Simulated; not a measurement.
# CNS (doublet): one geometry, many settings at a displaced geometry (v2)

What do other methods and options give for CNS (doublet) at this geometry, and how long do they take?

Computed with an electronic-structure code, Gaussian basis. Level: the settings change from run to run.

15 further runs of the same task are left out: 3 that didn't finish, 12 set aside as unsound or not needed.

### Step 1. The geometry

The geometry is a PBE0/def2-TZVP stationary point (not a proven minimum) with its atoms shifted at random (size 0.100 Å).

3 atoms, charge 0, spin multiplicity 2.

Atoms are counted from 1 here; the program's logs count them from 0.

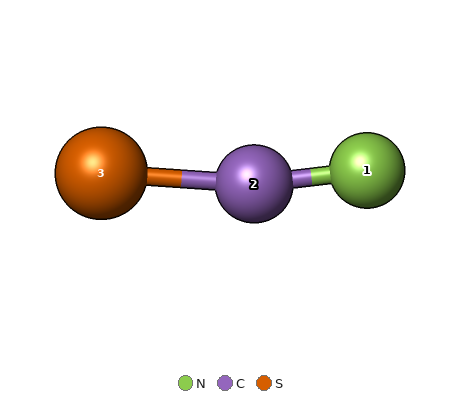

The geometry (nitrogen green, carbon purple, sulfur orange); atoms are numbered from 1 in the order of the file.

### Step 2. NEVPT2(5,4)/cc-pVDZ

in.yaml reads:

```yaml
crystal:
  periodic: [false, false, false]
  atoms:
    - {symbol: N, position_ang: [0.084376, 0.005225, -1.327702]}
    - {symbol: C, position_ang: [-0.080498, 0.013599, -0.141509]}
    - {symbol: S, position_ang: [-0.003878, -0.018825, 1.469211]}
basis:
  gaussian: {orbitals: cc-pVDZ, point_charges: [{charge: 1.00, position_ang: [3.772, -0.427, -0.733]}]}
magnetization: {spin_polarized: false, initial_magnetization: 1}
correlation: {method: sc_nevpt2, electrons: outside_noble_gas, active_space: {window: {electrons: 5, orbitals: 4}}}
output: {forces: true}
```

On the command line:

```
$ dft run in.yaml --threads 1 --pin off --events-out ev --progress --plain --max-ram 2393MiB
```

Log:

```text
Functional definition: HF
  name "HF"
  cite "Fock, Z. Phys. 61, 126 (1930) doi:10.1007/BF01340294"
  parent pbe
  exchange = exact_x
  correlation = 0
465 factors; integrals over basis functions are off by at most 8.5e-4 eV
mean field evaluation 1: about -13325.5200 eV, gradient 2.9e1 eV
mean field evaluation 2: about -13325.5251 eV, gradient 2.9e1 eV
mean field evaluation 4: about -13328.1333 eV, gradient 3.3e0 eV
mean field evaluation 8: about -13328.2926 eV, gradient 1.9e-1 eV
mean field evaluation 16: about -13328.1784 eV, gradient 2.5e0 eV
mean field evaluation 32: about -13325.0953 eV, gradient 6.3e0 eV
mean field evaluation 64: about -13328.1297 eV, gradient 3.8e0 eV
mean field -13328.29336330 eV, -489.8057468595 hartree, gradient 3.7e-6 eV, S^2 0.750000; 5 other end points of the search recorded, 0 dependent functions left out
reference -13328.29336330 eV, -489.8057468595 hartree; 15, 14 occupied and 31, 32 virtual orbitals, 465 factors
state -13329.31070317 eV, -489.8431334101 hartree
state -13329.31070317 eV, -489.8431334101 hartree; corrected -13339.08279906 eV, -490.2022513102 hartree
the calculation of the forces begins
WARN: the results are in doubt because close orbitals or states may skew the forces
Total energy: -13339.08279906 eV, -490.2022513102 hartree
Atom 0 at     0.084376     0.005225    -1.327702 Å, force    -0.185436     0.048766    -0.044714 eV/Å
Atom 1 at    -0.080498     0.013599    -0.141509 Å, force     0.586038    -0.089896    -1.575089 eV/Å
Atom 2 at    -0.003878    -0.018825     1.469211 Å, force    -0.286086     0.027863     1.696565 eV/Å
Dipole moment:    -0.141573     0.010895     0.554560 e Å
In doubt: close orbitals or states may skew the forces
```

Wall time 3.7 s (1 thread of Arm Neoverse V1, shared host).

From the report: 24 determinants; active occupations 2.00, 1.92, 1.00, 0.08. The program marks this result as in doubt; its last lines say why.

### Step 3. BCCD(T) on UHF/cc-pVDZ

in.yaml reads:

```yaml
crystal:
  periodic: [false, false, false]
  atoms:
    - {symbol: N, position_ang: [0.084376, 0.005225, -1.327702]}
    - {symbol: C, position_ang: [-0.080498, 0.013599, -0.141509]}
    - {symbol: S, position_ang: [-0.003878, -0.018825, 1.469211]}
basis:
  gaussian: {orbitals: cc-pVDZ}
magnetization: {spin_polarized: true, initial_magnetization: 1}
correlation: {method: bccd_t, electrons: outside_noble_gas}
scf: {lower_state_search: off}
```

Same command.

Log:

```text
Functional definition: HF
  name "HF"
  cite "Fock, Z. Phys. 61, 126 (1930) doi:10.1007/BF01340294"
  parent pbe
  exchange = exact_x
  correlation = 0
these checks for a lower state are left out or cut short: stability, starts, cluster_reference, orbital_swaps, neighbouring_geometries, increment
465 factors; integrals over basis functions are off by at most 8.5e-4 eV
mean field evaluation 1: about -13325.7460 eV, gradient 2.0e1 eV
mean field evaluation 2: about -13325.7511 eV, gradient 2.0e1 eV
mean field evaluation 4: about -13328.3256 eV, gradient 3.0e0 eV
mean field evaluation 8: about -13328.5801 eV, gradient 4.6e-1 eV
mean field evaluation 16: about -13328.6042 eV, gradient 3.9e-6 eV
mean field -13328.60423453 eV, -489.8171711665 hartree, gradient 3.9e-6 eV, S^2 0.981400; 0 other end points of the search recorded, 0 dependent functions left out
7 core orbitals not correlated: weight in the atoms' cores, before any rotation towards them, 1.000 or more for the frozen orbitals, at most 0.000 for the correlated occupied ones
reference -13328.60423453 eV, -489.8171711665 hartree; 8, 7 occupied and 31, 32 virtual orbitals, 465 factors
second order -9.88005667 eV of doubles, -0.00000000 eV of singles
cycle   1  -10.22822389 eV  change   -3.5e-1 eV  update   1.1e-1
cycle   2  -10.69855547 eV  change   -4.7e-1 eV  update   5.1e-2
cycle   3  -10.86340529 eV  change   -1.6e-1 eV  update   3.8e-2
cycle   4  -10.84335152 eV  change    2.0e-2 eV  update   2.0e-2
cycle   5  -10.80899712 eV  change    3.4e-2 eV  update   1.1e-2
cycle   6  -10.80869267 eV  change    3.0e-4 eV  update   5.2e-3
cycle   7  -10.80825881 eV  change    4.3e-4 eV  update   3.2e-3
cycle   8  -10.80656297 eV  change    1.7e-3 eV  update   1.8e-3
cycle   9  -10.80804649 eV  change   -1.5e-3 eV  update   8.8e-4
cycle  10  -10.80725758 eV  change    7.9e-4 eV  update   4.4e-4
cycle  11  -10.80760738 eV  change   -3.5e-4 eV  update   2.2e-4
cycle  12  -10.80763790 eV  change   -3.1e-5 eV  update   1.0e-4
cycle  13  -10.80758439 eV  change    5.4e-5 eV  update   4.8e-5
cycle  14  -10.80760100 eV  change   -1.7e-5 eV  update   2.0e-5
cycle  15  -10.80759979 eV  change    1.2e-6 eV  update   1.1e-5
perturbative correction -0.53815192 eV, -0.0197767184 hartree
Total energy: -13339.94998624 eV, -490.2341198514 hartree
Checks for a lower state left out: stability, starts, cluster_reference, orbital_swaps, neighbouring_geometries, increment
```

It took 2 s on 1 thread of Arm Neoverse V1, shared host.

From the report: ⟨S²⟩ of the determinant 0.981 (pure doublet: 0.75); correlation -11.3458 eV; largest double amplitude 0.08.

### Step 4. CCSD(T) on UHF/cc-pVDZ

Edit in.yaml of step 3 so:

```diff
@@ -9,3 +9,3 @@
 magnetization: {spin_polarized: true, initial_magnetization: 1}
-correlation: {method: bccd_t, electrons: outside_noble_gas}
-scf: {lower_state_search: off}
+correlation: {method: ccsd_t, electrons: outside_noble_gas}
+accuracy: high
```

Same command.

Log:

```text
Functional definition: HF
  name "HF"
  cite "Fock, Z. Phys. 61, 126 (1930) doi:10.1007/BF01340294"
  parent pbe
  exchange = exact_x
  correlation = 0
919 factors; integrals over basis functions are off by at most 3.7e-9 eV
mean field evaluation 1: about -13325.7461 eV, gradient 2.0e1 eV
mean field evaluation 2: about -13325.7512 eV, gradient 2.0e1 eV
mean field evaluation 4: about -13328.3257 eV, gradient 3.0e0 eV
mean field evaluation 8: about -13328.5801 eV, gradient 4.6e-1 eV
mean field evaluation 16: about -13328.6043 eV, gradient 3.6e-6 eV
mean field evaluation 32: about -13328.6042 eV, gradient 2.5e-2 eV
mean field evaluation 64: about -13328.5832 eV, gradient 5.9e-1 eV
mean field evaluation 96: about -13328.6040 eV, gradient 1.5e-2 eV
mean field evaluation 128: about -13328.5651 eV, gradient 9.2e-1 eV
mean field evaluation 160: about -13323.8841 eV, gradient 1.3e0 eV
mean field evaluation 192: about -13328.5871 eV, gradient 1.1e-2 eV
mean field evaluation 224: about -13323.6605 eV, gradient 1.2e-1 eV
mean field evaluation 256: about -13325.1282 eV, gradient 1.4e0 eV
mean field evaluation 288: about -13321.4262 eV, gradient 1.5e-3 eV
mean field evaluation 320: about -13319.6681 eV, gradient 3.9e0 eV
mean field -13328.60427758 eV, -489.8171727484 hartree, gradient 8.3e-8 eV, S^2 0.981399; 8 other end points of the search recorded, 0 dependent functions left out
determinant -13328.60427758 eV, -489.8171727484 hartree, with singles and doubles -13339.45805580 eV, -490.2160417411 hartree
determinant -13328.58711504 eV, -489.8165420369 hartree, with singles and doubles -13339.44420781 eV, -490.2155328371 hartree
determinant -13325.13818026 eV, -489.6897960216 hartree, with singles and doubles -13335.89100906 eV, -490.0849551914 hartree
determinant -13328.60427758 eV, -489.8171727484 hartree, with singles and doubles -13339.46309585 eV, -490.2162269597 hartree
determinant -13328.58711504 eV, -489.8165420369 hartree, with singles and doubles -13339.44926697 eV, -490.2157187576 hartree
7 core orbitals not correlated: weight in the atoms' cores, before any rotation towards them, 1.000 or more for the frozen orbitals, at most 0.000 for the correlated occupied ones
reference -13328.60427758 eV, -489.8171727484 hartree; 8, 7 occupied and 31, 32 virtual orbitals, 919 factors
second order -9.88007550 eV of doubles, -0.00000000 eV of singles
cycle   1  -10.85881926 eV  change   -9.8e-7 eV  update   2.1e-6
cycle   2  -10.85881618 eV  change    3.1e-6 eV  update   1.4e-6
cycle   3  -10.85881442 eV  change    1.8e-6 eV  update   7.6e-7
cycle   4  -10.85881325 eV  change    1.2e-6 eV  update   2.7e-7
cycle   5  -10.85881279 eV  change    4.6e-7 eV  update   1.6e-7
cycle   6  -10.85881292 eV  change   -1.4e-7 eV  update   8.5e-8
cycle   7  -10.85881293 eV  change   -4.3e-9 eV  update   5.6e-8
cycle   8  -10.85881298 eV  change   -4.8e-8 eV  update   3.7e-8
cycle   9  -10.85881254 eV  change    4.3e-7 eV  update   1.3e-7
cycle  10  -10.85881257 eV  change   -2.6e-8 eV  update   5.4e-8
cycle  11  -10.85881251 eV  change    6.3e-8 eV  update   2.6e-8
cycle  12  -10.85881250 eV  change    4.0e-9 eV  update   1.5e-8
cycle  13  -10.85881250 eV  change   4.2e-10 eV  update   7.5e-9
cycle  14  -10.85881250 eV  change    1.9e-9 eV  update   4.0e-9
cycle  15  -10.85881250 eV  change  -6.5e-10 eV  update   2.1e-9
cycle  16  -10.85881250 eV  change   7.7e-10 eV  update  9.6e-10
perturbative correction -0.47172788 eV, -0.0173356799 hartree
Total energy: -13339.93481796 eV, -490.2335624273 hartree
```

Run time: 11 s. Hardware: 1 thread of Arm Neoverse V1, shared host.

From the report: ⟨S²⟩ of the determinant 0.981 (pure doublet: 0.75); correlation -11.3305 eV; T1 0.042; largest double amplitude 0.08.

[end of part 1 of 2]
